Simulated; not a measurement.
# Which phonons of Al the electrons damp

Aluminum (Al), cubic, space group Fm3̄m (No. 225); a = 4.044 Å. Computed with PBE: phonons by linear response on 6 × 6 × 6 wavevectors and couplings interpolated to a 24 × 24 × 24 mesh, at the computed lattice constants. The area of each dot shows the half width of that phonon.

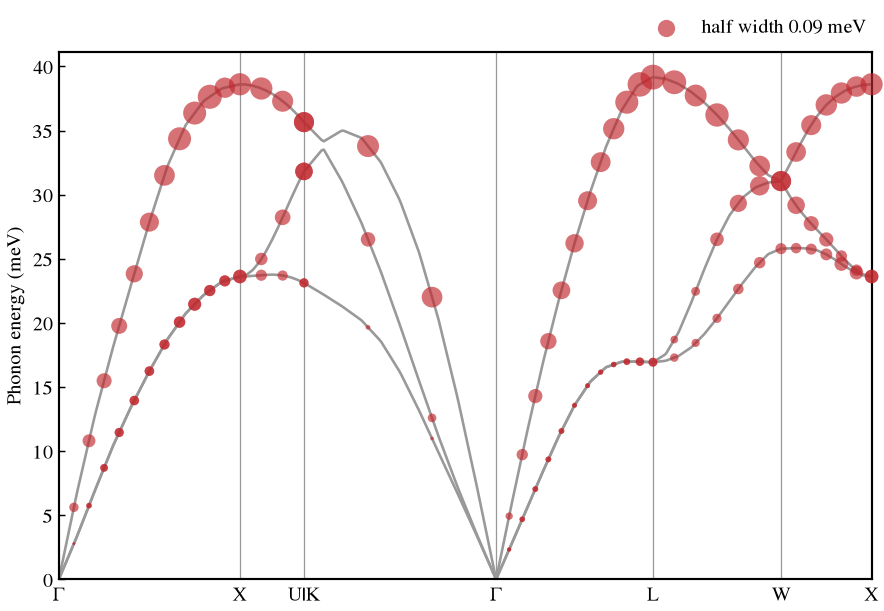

Phonons decay into electron–hole pairs, which gives them a width. The largest half width on these lines is 0.19 meV, for a phonon of 39.2 meV at L. Dots stand at the 42 wavevectors for which widths are at hand; bare stretches of the lines say nothing on damping. Summed over the whole zone the coupling constant is λ = 0.44. Halving the mesh of the coupling within this run changes λ by 10 %, so it is settled no better than that.

The run (DFPT phonons and electron-phonon coupling, PBE, Al, 1 atom, k-mesh 18×18×18, cutoff 420 eV, q-mesh 6×6×6, dense mesh 24×24×24) took 8.7 min on 4 threads of Intel Xeon Platinum 8375C at 2.90GHz (Ice Lake), shared host.
